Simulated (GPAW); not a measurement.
# Local fields in the response of LiCl

LiCl in the cubic space group Fm3̄m; a = 5.143 Å. The run used LDA in GPAW, with local fields in the random-phase approximation (RPA), on a mesh of 16 × 16 × 16 k-points, with Lorentzian lines of 0.20 eV full width, widened afterwards by a Gaussian of 0.32 eV to dampen the ripples of the k-mesh.

An outer field makes the electrons answer unevenly within the cell, and that unevenness acts back on them. Leaving it out gives the dashed curve.

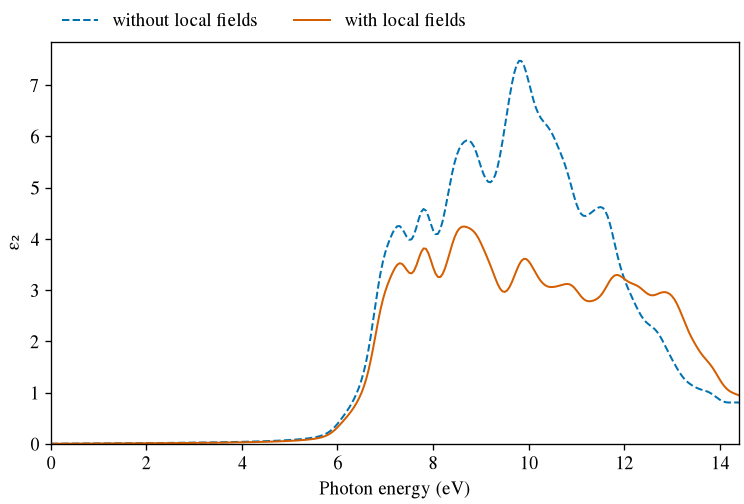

Local fields take the electrons' dielectric constant ε∞ from 3.35 to 2.84, a change of −15.2 %. Below 12.0 eV they shrink the area under ε₂ by 34 %; above it ε₂ grows, so strength moves to higher energies.

Small bumps, above all near the onset, can be left over from the k-mesh. No excitons are included, and in a crystal with so wide a gap they dominate the measured onset. Since LDA tends to underestimate gaps, a measured spectrum probably starts at higher energy, and what the run absorbs below the true gap is an error of the functional.

Unless a measurement is named, the values are calculated.

Wall times in the study that this comes from, which may hold more runs than are used here (GPAW, LDA, LiCl, 2 atoms, cutoff 450 eV), all on 1 thread of Arm Neoverse V1, shared host:

| run | k-mesh | local-field cutoff | wall time |
| --- | --- | --- | --- |
| SCF | 8×8×8 | – | 4.4 s |
| states at fixed density | 16×16×16 | – | 54 s |
| dielectric function | 16×16×16 | 120 eV | 13 s |

Each time is that of one step. Some steps read the files of earlier runs, which need not all be listed here.
